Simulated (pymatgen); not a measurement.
# Reading strain from powder lines: BeF₂

BeF₂, hexagonal, space group P6₂22 (No. 180), with a = 4.900 Å and c = 5.380 Å. Kinematic patterns for Cu Kα₁ radiation (1.5406 Å), computed for this cell and for copies with all axes scaled by −2.0 % and +1.0 %.

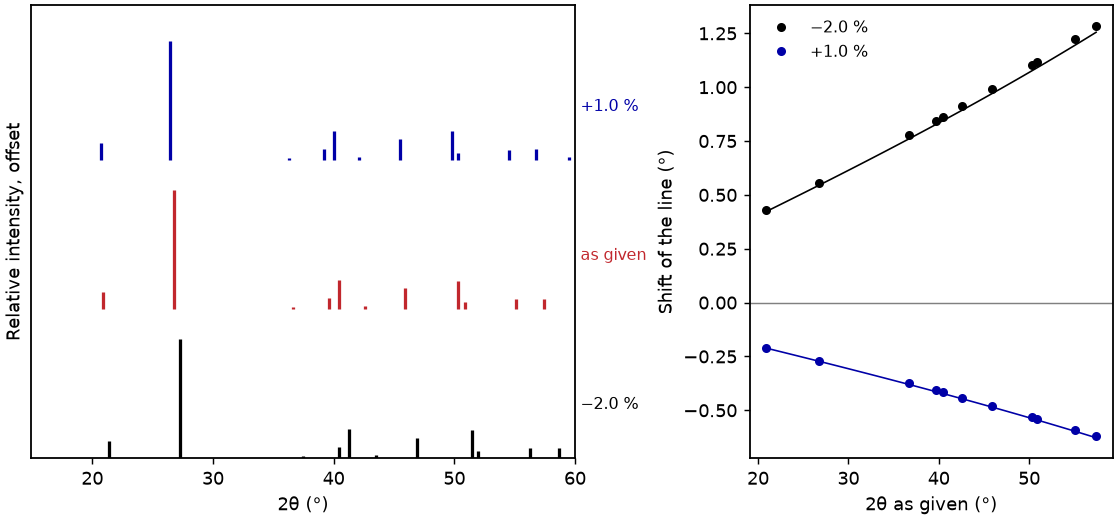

When every axis shrinks by 2.0 %, (100) at 20.92° moves by 0.43° and (210) at 57.40° by 1.28°. Differentiating Bragg's law gives Δ(2θ) = −2 tan θ · Δd/d (the curves on the right), so the same strain shifts lines at high angles most. That's why lattice constants are best taken from them.

Measured cost of the runs behind these results (pymatgen, X-ray powder pattern, BeF2): 2 runs, 1.4 s each, on 1 thread of Arm Neoverse V1, shared host.
